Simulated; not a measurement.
## Rh_Be in Be3N2 (P6_3/mmc), charge 0

One charge state (0) of a substitutional impurity in Be3N2 (P6_3/mmc), run in a cell of 120 host atoms with 1 Be taken out and 1 Rh put in.

Method: plane-wave PAW DFT, PBEsol and r2SCAN; relaxation and single points of a defect supercell.

## 1. Starting point

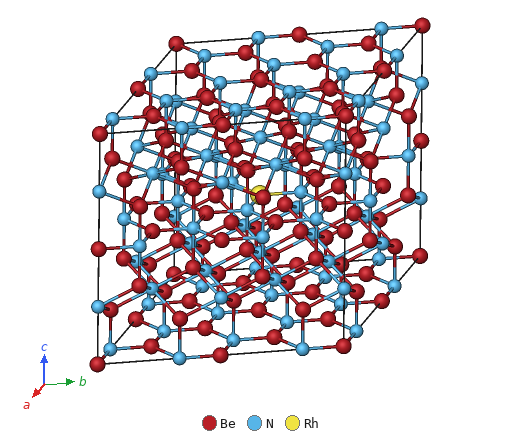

The cell as given, slightly off an axis (beryllium red, nitrogen blue, rhodium yellow). Some periodic images of atoms are drawn too.

The cell holds 120 atoms: 71 Be, 48 N and 1 Rh. Its edges and angles: a = 9.829 Å, b = 9.829 Å, c = 9.710 Å, α = 90.0°, β = 90.0°, γ = 120.0°. It derives from Be3N2 (space group P6_3/mmc). Nearest the centre at fractional (0.500, 0.500, 0.750): Rh106 at 0.00 Å, N118 at 1.64 Å, N119 at 1.64 Å, N30 at 1.64 Å, Be94 at 2.34 Å, Be97 at 2.34 Å, Be9 at 2.34 Å, Be6 at 2.34 Å.

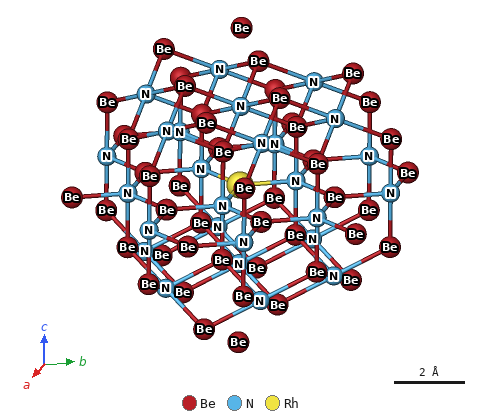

The atoms within 5 Å of the centre. Bonds to atoms that aren't drawn are left out.

Known beforehand: the electronic dielectric constant, (4.54, 4.54, 5.47), and the static one, (11.71, 11.71, 32.82), computed on the host (DFPT, PBEsol).

The cell's shortest repeat is 9.7 Å.

Spin is on, and the cell's moment is fixed at 1 μB.

## 2. Relaxation, PBEsol

Each atom starts 0.05 Å or so off its site in a random direction: a symmetric start keeps its symmetry, and would miss off-centre moves and Jahn–Teller distortions. Forces are taken at one point at (¼, ¼, ¼). The electron count is odd, so at least one spin is unpaired; this run locks the moment at 1 μB.

Input file q0_M1.relax/input.yaml:

```yaml
crystal:
  lattice:
    - [8.51188336, 4.91433815, 0.0]
    - [-8.51188336, 4.91433815, 0.0]
    - [0.0, 0.0, 9.71005664]
  atoms:
    - { symbol: Be, position: [0.0, 0.33333333, 0.07824696] }
    - { symbol: Be, position: [0.16666667, 0.16666667, 0.07824696] }
    - { symbol: Be, position: [0.33333333, 0.0, 0.07824696] }
    - { symbol: Be, position: [0.0, 0.16666667, 0.57824696] }
    - { symbol: Be, position: [0.16666667, 0.0, 0.57824696] }
    - { symbol: Be, position: [0.33333333, 0.33333333, 0.57824696] }
    - { symbol: Be, position: [0.0, 0.16666667, 0.92175304] }
    - { symbol: Be, position: [0.16666667, 0.0, 0.92175304] }
    - { symbol: Be, position: [0.33333333, 0.33333333, 0.92175304] }
    - { symbol: Be, position: [0.0, 0.33333333, 0.42175304] }
    - { symbol: Be, position: [0.16666667, 0.16666667, 0.42175304] }
    - { symbol: Be, position: [0.33333333, 0.0, 0.42175304] }
    - { symbol: Be, position: [0.0, 0.0, 0.25] }
    - { symbol: Be, position: [0.16666667, 0.33333333, 0.25] }
    - { symbol: Be, position: [0.33333333, 0.16666667, 0.25] }
    - { symbol: Be, position: [0.0, 0.0, 0.75] }
    - { symbol: Be, position: [0.16666667, 0.33333333, 0.75] }
    - { symbol: Be, position: [0.33333333, 0.16666667, 0.75] }
    - { symbol: "N", position: [0.0, 0.0, 0.0] }
    - { symbol: "N", position: [0.16666667, 0.33333333, 0.0] }
    - { symbol: "N", position: [0.33333333, 0.16666667, 0.0] }
    - { symbol: "N", position: [0.0, 0.0, 0.5] }
    - { symbol: "N", position: [0.16666667, 0.33333333, 0.5] }
    - { symbol: "N", position: [0.33333333, 0.16666667, 0.5] }
    - { symbol: "N", position: [0.0, 0.33333333, 0.25] }
    - { symbol: "N", position: [0.16666667, 0.16666667, 0.25] }
    - { symbol: "N", position: [0.33333333, 0.0, 0.25] }
    - { symbol: "N", position: [0.0, 0.16666667, 0.75] }
    - { symbol: "N", position: [0.16666667, 0.0, 0.75] }
    - { symbol: "N", position: [0.33333333, 0.33333333, 0.75] }
    - { symbol: Be, position: [0.0, 0.83333333, 0.07824696] }
    - { symbol: Be, position: [0.16666667, 0.66666667, 0.07824696] }
    - { symbol: Be, position: [0.33333333, 0.5, 0.07824696] }
    - { symbol: Be, position: [0.0, 0.66666667, 0.57824696] }
    - { symbol: Be, position: [0.16666667, 0.5, 0.57824696] }
    - { symbol: Be, position: [0.33333333, 0.83333333, 0.57824696] }
    - { symbol: Be, position: [0.0, 0.66666667, 0.92175304] }
    - { symbol: Be, position: [0.16666667, 0.5, 0.92175304] }
    - { symbol: Be, position: [0.33333333, 0.83333333, 0.92175304] }
    - { symbol: Be, position: [0.0, 0.83333333, 0.42175304] }
    - { symbol: Be, position: [0.16666667, 0.66666667, 0.42175304] }
    - { symbol: Be, position: [0.33333333, 0.5, 0.42175304] }
    - { symbol: Be, position: [0.0, 0.5, 0.25] }
    - { symbol: Be, position: [0.16666667, 0.83333333, 0.25] }
    - { symbol: Be, position: [0.33333333, 0.66666667, 0.25] }
    - { symbol: Be, position: [0.0, 0.5, 0.75] }
    - { symbol: Be, position: [0.16666667, 0.83333333, 0.75] }
    - { symbol: Be, position: [0.33333333, 0.66666667, 0.75] }
    - { symbol: "N", position: [0.0, 0.5, 0.0] }
    - { symbol: "N", position: [0.16666667, 0.83333333, 0.0] }
    - { symbol: "N", position: [0.33333333, 0.66666667, 0.0] }
    - { symbol: "N", position: [0.0, 0.5, 0.5] }
    - { symbol: "N", position: [0.16666667, 0.83333333, 0.5] }
    - { symbol: "N", position: [0.33333333, 0.66666667, 0.5] }
    - { symbol: "N", position: [0.0, 0.83333333, 0.25] }
    - { symbol: "N", position: [0.16666667, 0.66666667, 0.25] }
    - { symbol: "N", position: [0.33333333, 0.5, 0.25] }
    - { symbol: "N", position: [0.0, 0.66666667, 0.75] }
    - { symbol: "N", position: [0.16666667, 0.5, 0.75] }
    - { symbol: "N", position: [0.33333333, 0.83333333, 0.75] }
    - { symbol: Be, position: [0.5, 0.33333333, 0.07824696] }
    - { symbol: Be, position: [0.66666667, 0.16666667, 0.07824696] }
    - { symbol: Be, position: [0.83333333, 0.0, 0.07824696] }
    - { symbol: Be, position: [0.5, 0.16666667, 0.57824696] }
    - { symbol: Be, position: [0.66666667, 0.0, 0.57824696] }
    - { symbol: Be, position: [0.83333333, 0.33333333, 0.57824696] }
    - { symbol: Be, position: [0.5, 0.16666667, 0.92175304] }
    - { symbol: Be, position: [0.66666667, 0.0, 0.92175304] }
    - { symbol: Be, position: [0.83333333, 0.33333333, 0.92175304] }
    - { symbol: Be, position: [0.5, 0.33333333, 0.42175304] }
    - { symbol: Be, position: [0.66666667, 0.16666667, 0.42175304] }
    - { symbol: Be, position: [0.83333333, 0.0, 0.42175304] }
    - { symbol: Be, position: [0.5, 0.0, 0.25] }
    - { symbol: Be, position: [0.66666667, 0.33333333, 0.25] }
    - { symbol: Be, position: [0.83333333, 0.16666667, 0.25] }
    - { symbol: Be, position: [0.5, 0.0, 0.75] }
    - { symbol: Be, position: [0.66666667, 0.33333333, 0.75] }
    - { symbol: Be, position: [0.83333333, 0.16666667, 0.75] }
    - { symbol: "N", position: [0.5, 0.0, 0.0] }
    - { symbol: "N", position: [0.66666667, 0.33333333, 0.0] }
    - { symbol: "N", position: [0.83333333, 0.16666667, 0.0] }
    - { symbol: "N", position: [0.5, 0.0, 0.5] }
    - { symbol: "N", position: [0.66666667, 0.33333333, 0.5] }
    - { symbol: "N", position: [0.83333333, 0.16666667, 0.5] }
    - { symbol: "N", position: [0.5, 0.33333333, 0.25] }
    - { symbol: "N", position: [0.66666667, 0.16666667, 0.25] }
    - { symbol: "N", position: [0.83333333, 0.0, 0.25] }
    - { symbol: "N", position: [0.5, 0.16666667, 0.75] }
    - { symbol: "N", position: [0.66666667, 0.0, 0.75] }
    - { symbol: "N", position: [0.83333333, 0.33333333, 0.75] }
    - { symbol: Be, position: [0.5, 0.83333333, 0.07824696] }
    - { symbol: Be, position: [0.66666667, 0.66666667, 0.07824696] }
    - { symbol: Be, position: [0.83333333, 0.5, 0.07824696] }
    - { symbol: Be, position: [0.5, 0.66666667, 0.57824696] }
    - { symbol: Be, position: [0.66666667, 0.5, 0.57824696] }
    - { symbol: Be, position: [0.83333333, 0.83333333, 0.57824696] }
    - { symbol: Be, position: [0.5, 0.66666667, 0.92175304] }
    - { symbol: Be, position: [0.66666667, 0.5, 0.92175304] }
    - { symbol: Be, position: [0.83333333, 0.83333333, 0.92175304] }
    - { symbol: Be, position: [0.5, 0.83333333, 0.42175304] }
    - { symbol: Be, position: [0.66666667, 0.66666667, 0.42175304] }
    - { symbol: Be, position: [0.83333333, 0.5, 0.42175304] }
    - { symbol: Be, position: [0.5, 0.5, 0.25] }
    - { symbol: Be, position: [0.66666667, 0.83333333, 0.25] }
    - { symbol: Be, position: [0.83333333, 0.66666667, 0.25] }
    - { symbol: Rh, position: [0.5, 0.5, 0.75], spin: 1.0 }
    - { symbol: Be, position: [0.66666667, 0.83333333, 0.75] }
    - { symbol: Be, position: [0.83333333, 0.66666667, 0.75] }
    - { symbol: "N", position: [0.5, 0.5, 0.0] }
    - { symbol: "N", position: [0.66666667, 0.83333333, 0.0] }
    - { symbol: "N", position: [0.83333333, 0.66666667, 0.0] }
    - { symbol: "N", position: [0.5, 0.5, 0.5] }
    - { symbol: "N", position: [0.66666667, 0.83333333, 0.5] }
    - { symbol: "N", position: [0.83333333, 0.66666667, 0.5] }
    - { symbol: "N", position: [0.5, 0.83333333, 0.25] }
    - { symbol: "N", position: [0.66666667, 0.66666667, 0.25] }
    - { symbol: "N", position: [0.83333333, 0.5, 0.25] }
    - { symbol: "N", position: [0.5, 0.66666667, 0.75] }
    - { symbol: "N", position: [0.66666667, 0.5, 0.75] }
    - { symbol: "N", position: [0.83333333, 0.83333333, 0.75] }
  host:
    repeats: [2, 2, 1]
    atoms:
      - { symbol: Be, position: [0.0, 0.66666667, 0.07824696] }
      - { symbol: Be, position: [0.33333333, 0.33333333, 0.07824696] }
      # ... 28 more atoms of the perfect host
basis:
  ecutwfc: 420
  xc_grid: 2
hamiltonian:
  xc: pbesol
kpoints:
  mp_grid: { grid: [1, 1, 1], shift: [0.25, 0.25, 0.25] }
magnetization:
  spin_polarized: true
  initial_magnetization: 1
  spin_locking: { lock_magnetization: hard }
scf:
  occupations: { method: fixed }
  max_iter: 80
output:
  forces: true
  charged_corrections:
    epsilon: [4.54, 4.54, 5.47]
    static_epsilon: [11.71, 11.71, 32.82]
    defect_position: [0.5, 0.5, 0.75]
relax:
  f_tol: 0.02
  max_steps: 80
  random_displacement: { amplitude: 0.05, seed: 6995 }
checkpoint:
  write: "../q0_M1.relax.run"
  compress: false
  write_wavefunctions: true
  write_every: 100000
```

Command:

```console
$ dft run input.yaml --threads 8 --pin off --max-ram 22609MiB --backend cpu --events-out ev --progress --plain --runs-dir out
```

Numbers of over 12 decimals in the logs are rounded to 6 here.

Output:

```text
[... repeated set-up lines and file paths are left out, and long positions are rounded to six places ...]
Engine: dft, aarch64-unknown-linux-gnu
Pseudopotentials: kind: paw
Pseudopotential: Be, paw, valence charge 2, recommended cutoff 420 eV (normal), Be.paw
Pseudopotential: N, paw, valence charge 5, recommended cutoff 420 eV (normal), N.paw
Pseudopotential: Rh, paw, valence charge 17, recommended cutoff 420 eV (normal), Rh.paw
Functional definition: PBEsol
  exchange = pbesol_x
  correlation = pbesol_c
Crystal: 120 atoms, lattice volume = 812.349 Å³
Basis set: ecut = 420 eV, 15933 PW (Γ), exchange–correlation on 144×144×144 points (8 copies of the dense FFT grid, shifted against one another)
Bands: 320, of which v1, the nominal top of the filled ones, is band 200 counted from 1 (199 counted from 0)
Symmetry: 1 space group operations
k-points: 1
Non-local potential: Be, projectors of the file, l = 0: 2, l = 1: 2, l = 2: 1
Non-local potential: N, projectors of the file, l = 0: 2, l = 1: 2, l = 2: 1
Non-local potential: Rh, projectors of the file, l = 0: 3, l = 1: 2, l = 2: 2, l = 3: 1
PAW form: soft (Blöchl's): semilocal exchange-correlation on the pseudo side does not see the compensation charge
PAW frozen core: Be, regenerated for the run's functional, and the local potential with it (the file was generated under x = pbe(κ = 0.804, μ = 0.219515), c = pbe(β = 0.066725))
PAW frozen core: N, regenerated for the run's functional, and the local potential with it (the file was generated under x = pbe(κ = 0.804, μ = 0.219515), c = pbe(β = 0.066725))
PAW frozen core: Rh, regenerated for the run's functional, and the local potential with it (the file was generated under x = pbe(κ = 0.804, μ = 0.219515), c = pbe(β = 0.066725))
PAW one-centre angular grid: Be, 110 points (default); XC on 64 Gauss nodes
PAW one-centre angular grid: N, 110 points (default); XC on 64 Gauss nodes
PAW one-centre angular grid: Rh, 590 points (default); XC on 64 Gauss nodes
Initial density: superposition of atomic densities (chi_scale 0.1, normalization cell, long waves kept (reshape's long-wave potential 0.24 eV rms))
Starting moments: Σ|m| = 1 μB on 1 of 120 sites
Initial wavefunctions: pseudopotential atomic-orbital guess
Functional: x = pbesol(κ = 0.804, μ = 0.123457), c = pbesol(β = 0.046)
SCF iter   1: F=—  HF=-31078.353821 eV  |F-HF|=—  |Δ(HF+E_count)|=         —  Δρ=6.08e-2 (↑6.06e-2 ↓6.08e-2)  dr2=1.33e2  dr2_m=3.60e-1  M=1.000 μB ∫|m|=1.050 μB  β_m=0.30  ethr=3.10e-3  ⟨swp⟩=6.0  Hψ=2346  notcnv=0  defer=232
preconditioner: auto → Resta (q_TF=auto, 2.423 Å⁻¹)  ε∞=3.5  [insulator: Δε(μ)=0.191 eV  Ē_g=16.316 eV  n_scr=198 (ndim 8)  ℏωp=25.8 eV  f_vac=0.000  ε∞_Penn≈3.5]
spin=Collinear: Resta preconditioning applied to the charge; magnetization (m = ρ↑ − ρ↓) channel mixes plain (no charge-response kernel on spin).
SCF iter   2: F=—  HF=-31047.594077 eV  |F-HF|=—  |Δ(HF+E_count)|=    3.08e1  Δρ=3.21e-2 (↑3.17e-2 ↓3.21e-2)  dr2=3.63e1  dr2_m=1.86e-1  M=1.000 μB ∫|m|=1.051 μB  β_m=0.45  ethr=3.10e-3  ⟨swp⟩=3.0  Hψ=1056  notcnv=0  defer=235
SCF iter   3: F=—  HF=-31037.937432 eV  |F-HF|=—  |Δ(HF+E_count)|=    9.66e0  Δρ=1.23e-2 (↑1.23e-2 ↓1.23e-2)  dr2=2.99e0  dr2_m=3.13e-2  M=1.000 μB ∫|m|=1.060 μB  β_m=0.71  ethr=3.10e-3  ⟨swp⟩=3.0  Hψ=813  notcnv=0  defer=236
SCF iter   4: F=—  HF=-31037.517041 eV  |F-HF|=—  |Δ(HF+E_count)|=   4.20e-1  Δρ=2.78e-3 (↑2.78e-3 ↓2.78e-3)  dr2=3.76e-1  dr2_m=9.16e-4  M=1.000 μB ∫|m|=1.077 μB  β_m=0.59  ethr=7.49e-4  ⟨swp⟩=3.0  Hψ=670  notcnv=0  defer=237
SCF iter   5: F=—  HF=-31037.462501 eV  |F-HF|=—  |Δ(HF+E_count)|=   5.45e-2  Δρ=8.92e-4 (↑8.92e-4 ↓8.75e-4)  dr2=2.00e-2  dr2_m=7.09e-5  M=1.000 μB ∫|m|=1.077 μB  β_m=0.72  ethr=9.43e-5  ⟨swp⟩=3.0  Hψ=822  notcnv=0  defer=237
SCF iter   6: F=—  HF=-31037.465984 eV  |F-HF|=—  |Δ(HF+E_count)|=   3.48e-3  Δρ=3.04e-4 (↑3.04e-4 ↓3.01e-4)  dr2=2.21e-3  dr2_m=1.32e-5  M=1.000 μB ∫|m|=1.078 μB  β_m=0.82  ethr=5.02e-6  ⟨swp⟩=2.0  Hψ=1059  notcnv=0  defer=237
SCF iter   7: F=—  HF=-31037.466655 eV  |F-HF|=—  |Δ(HF+E_count)|=   6.71e-4  Δρ=1.60e-4 (↑1.60e-4 ↓1.59e-4)  dr2=6.95e-4  dr2_m=2.92e-6  M=1.000 μB ∫|m|=1.078 μB  β_m=0.70  ethr=5.54e-7  ⟨swp⟩=2.0  Hψ=802  notcnv=0  defer=237
SCF iter   8: F=—  HF=-31037.466515 eV  |F-HF|=—  |Δ(HF+E_count)|=   1.40e-4  Δρ=3.00e-5 (↑3.00e-5 ↓2.47e-5)  dr2=1.49e-5  dr2_m=7.46e-7  M=1.000 μB ∫|m|=1.078 μB  β_m=0.82  ethr=1.74e-7  ⟨swp⟩=2.0  Hψ=799  notcnv=0  defer=237
SCF iter   9: F=—  HF=-31037.466519 eV  |F-HF|=—  |Δ(HF+E_count)|=   4.14e-6  Δρ=1.10e-5 (↑1.10e-5 ↓7.84e-6)  dr2=2.10e-6  dr2_m=1.37e-7  M=1.000 μB ∫|m|=1.078 μB  β_m=0.78  ethr=2.51e-9  ⟨swp⟩=3.0  Hψ=1446  notcnv=0
SCF iter  10: F=-31037.466519 eV  HF=-31037.466519 eV  |F-HF|=1.73e-7  |Δ(HF+E_count)|=   1.95e-7  Δρ=4.64e-6 (↑4.64e-6 ↓3.14e-6)  dr2=2.83e-7  dr2_m=3.38e-8  M=1.000 μB ∫|m|=1.078 μB  ethr=5.26e-10  ⟨swp⟩=3.0  Hψ=1341  notcnv=0
SCF 1 converged in 10 iterations: F = -31037.466519 eV  dr2 = 2.83e-7
  greatest PAW one-centre occupation: 1.002 electrons in one spin orbital (limit 2), on the Rh atom at site 105 (counted from 0), in its partial waves of l = 1
[...]
relax step  13: F+E_penalty+E_count = -31047.18822321 eV  Δ(F+E_penalty+E_count) = -1.637e-2 eV  max|allowed force component| = 4.786e-2 eV/Å  Δτ_max = 0.0984 Å  (8 SCF iters, accepted)
relax step  14: F+E_penalty+E_count = -31047.19343058 eV  Δ(F+E_penalty+E_count) = -5.207e-3 eV  max|allowed force component| = 5.613e-2 eV/Å  Δτ_max = 0.0980 Å  (7 SCF iters, dr2 threshold 1.16e-6 eV, accepted)
relax step  15: F+E_penalty+E_count = -31047.19808707 eV  Δ(F+E_penalty+E_count) = -4.656e-3 eV  max|allowed force component| = 1.495e-1 eV/Å  Δτ_max = 0.0755 Å  (8 SCF iters, dr2 threshold 1.59e-6 eV, accepted)
relax step  16: F+E_penalty+E_count = -31047.19799483 eV  Δ(F+E_penalty+E_count) = +9.224e-5 eV  max|allowed force component| = 1.248e-1 eV/Å  Δτ_max = 0.0112 Å  (5 SCF iters, dr2 threshold 2.23e-5 eV, rejected (line search))
relax step  17: F+E_penalty+E_count = -31047.19808708 eV  Δ(F+E_penalty+E_count) = -8.862e-9 eV  max|allowed force component| = 1.495e-1 eV/Å  Δτ_max = 0.0000 Å  (8 SCF iters, accepted)
relax step  18: F+E_penalty+E_count = -31047.19799320 eV  Δ(F+E_penalty+E_count) = +9.387e-5 eV  max|allowed force component| = 1.249e-1 eV/Å  Δτ_max = 0.0112 Å  (5 SCF iters, dr2 threshold 2.23e-5 eV, rejected (line search))
relax step  19: F+E_penalty+E_count = -31047.19972939 eV  Δ(F+E_penalty+E_count) = -1.642e-3 eV  max|allowed force component| = 6.291e-2 eV/Å  Δτ_max = 0.0054 Å  (7 SCF iters, accepted)
relax step  20: F+E_penalty+E_count = -31047.19515016 eV  Δ(F+E_penalty+E_count) = +4.579e-3 eV  max|allowed force component| = 2.066e-1 eV/Å  Δτ_max = 0.0420 Å  (9 SCF iters, dr2 threshold 7.01e-7 eV, rejected (line search))
relax step  21: F+E_penalty+E_count = -31047.20051166 eV  Δ(F+E_penalty+E_count) = -7.823e-4 eV  max|allowed force component| = 1.057e-1 eV/Å  Δτ_max = 0.0203 Å  (9 SCF iters, accepted)
relax step  22: F+E_penalty+E_count = -31047.20163234 eV  Δ(F+E_penalty+E_count) = -1.121e-3 eV  max|allowed force component| = 9.002e-3 eV/Å  Δτ_max = 0.0142 Å  (6 SCF iters, dr2 threshold 1.98e-6 eV, accepted)
[...]
relax step  23: F+E_penalty+E_count = -31047.20163237 eV  Δ(F+E_penalty+E_count) = -2.781e-8 eV  max|allowed force component| = 9.005e-3 eV/Å  Δτ_max = 0.0000 Å  (3 SCF iters, accepted)
NSCF: frozen V_eff on 1 k-points
the band table was solved once a step of the walk had ended and its energy, with any forces and stress, was formed, with the checks that follow a solve (3358 applications of the Hamiltonian). They found nothing against the state; [...]
SCF converged after 3 iterations
Magnetization: 1.0000 μB (200.0000 up, 199.0000 down)
Absolute magnetization: 1.0826 μB (∫|ρ↑−ρ↓|, with the PAW one-centre terms)
Spin contamination: 0.0016 ħ² per cell (⟨S²⟩ above its minimum at these occupations)
Per-site moments (μB) at R_I (Å): [(-1.1402582633584979e-5, 0.683596), (9.273854165640944e-6, 0.684668), (-1.2757699663113931e-5, 0.686196), [... 117 left out ...]
Free energy (F): -31047.201632 eV
Harris-Foulkes:  -31047.201632 eV  (|F-HF|=1.28e-8)
Internal energy: -31047.201632 eV  (E = F + TS)
E sigma→0 (E₀):  -31047.201632 eV
Fermi energy:    9.683145 (↑ 9.573187, ↓ 9.683145) eV
--- Per-component energies (eV) ---
  E_band       = 481.485850
  E_kinetic    = 8545.691706
  E_local      = -12920.126938  (includes V_loc(G=0)·N_el)
  E_nonlocal   = 2878.925783
  E_hartree    = 4395.769860
  E_xc         = -4542.653697
  E_vxc        = -5498.714116  (∫ρ·V_xc dr)
  E_paw        = -13490.458362  (= ΣΔE_a)
  E_vpaw       = -1315.829546  (= ΣTr[D̂ρ^β])
  E_aug_tail   = 0.005400  (compensation charges beyond the density's cutoff)
  E_ewald      = -15916.657052
  E_core_change = 2.301668  (= ΣΔE_core)
  E_smearing   = -0.000000  (= −TS)
  E_closure    = -0.000000  (closes the sum)
  Σ components = -31047.201632   (vs F -31047.201632, Δ=0.00e0)
--- Forces (eV/Å), atoms counted from 1 ---
  atom   1  Be     0.00138474     0.00002263     0.00123252
  atom   2  Be     0.00123071     0.00135914    -0.00023992
  [... 3 atoms left out ...]
  atom   6  Be    -0.00263692     0.00231440    -0.00900459
  [... 2 atoms left out ...]
  atom   9  Be     0.00335406     0.00147610     0.00276233
  [... 20 atoms left out ...]
  atom  30  N     -0.00032699     0.00709621     0.00282228
  [... 63 atoms left out ...]
  atom  94  Be     0.00536830    -0.00282453     0.00483204
  atom  95  Be    -0.00063391    -0.00139652    -0.00326907
  [... 1 atom left out ...]
  atom  97  Be     0.00048188    -0.00076065    -0.00304970
  atom  98  Be    -0.00268008     0.00082300     0.00686898
  [... 7 atoms left out ...]
  atom 106  Rh     0.00139128    -0.00397725     0.00553215
  [... 11 atoms left out ...]
  atom 118  N     -0.00047067     0.00178544     0.00031231
  atom 119  N     -0.00465934    -0.00196558    -0.00110308
  [... 1 atom left out ...]
  max |Σ_I F_I| component: 1.85e-5 eV/Å
--- Band table (eV) ---
  k-point 0 ↑: bands = ["-69.2374", "-37.8005", "-37.6453", "-36.3969", [... 312 left out ...] "19.8187", "19.8476", "19.8869", "19.9362"]
  k-point 0 ↓: bands = ["-68.8336", "-37.2670", "-37.1209", "-36.2286", [... 312 left out ...] "19.8260", "19.8540", "19.8918", "19.9412"]
--- Relaxed structure (23 steps of the walk, 17 accepted, 0 SCFs on fresh bases) ---
  F+E_penalty+E_count = -31047.20163237 eV   max|allowed force component| = 9.005e-3 eV/Å
  atoms:
    - { symbol: Be, position: [0.005326, 0.336011, 0.079335] }
    - { symbol: Be, position: [0.162356, 0.166219, 0.079633] }
    [... 3 atoms left out ...]
    - { symbol: Be, position: [0.322716, 0.331467, 0.575857] }
    [... 2 atoms left out ...]
    - { symbol: Be, position: [0.325664, 0.324898, 0.922930] }
    [... 20 atoms left out ...]
    - { symbol: N, position: [0.295309, 0.302607, 0.749522] }
    [... 63 atoms left out ...]
    - { symbol: Be, position: [0.503482, 0.664084, 0.573335] }
    - { symbol: Be, position: [0.678680, 0.498762, 0.579344] }
    [... 1 atom left out ...]
    - { symbol: Be, position: [0.495441, 0.662169, 0.923728] }
    - { symbol: Be, position: [0.677292, 0.507735, 0.924547] }
    [... 7 atoms left out ...]
    - { symbol: Rh, position: [0.502239, 0.478023, 0.746109] }
    [... 11 atoms left out ...]
    - { symbol: N, position: [0.499080, 0.675552, 0.748742] }
    - { symbol: N, position: [0.707723, 0.506852, 0.752327] }
    [... 1 atom left out ...]
```

Run time: 6 min. Hardware: 8 threads of Arm Neoverse V2, shared host; peak memory 3.1 GiB.

[end of part 1 of 2]

[Logs are printed without paths, hosts, clocks, repeated set-up lines and the standing remarks that a program may print on its own settings, such as how far it seeks lower states.]

[Hosts, paths, dates, database ids (printed as entryN), source tags and the programs' standing remarks are cut or masked in the printed files.]

[A defect's name tells the site on which it was built; relaxed atoms can leave that site.]

[For some hosts the program warned that the k-mesh of the response run may be too coarse for force constants and the static dielectric constant; such warnings are not shown here.]
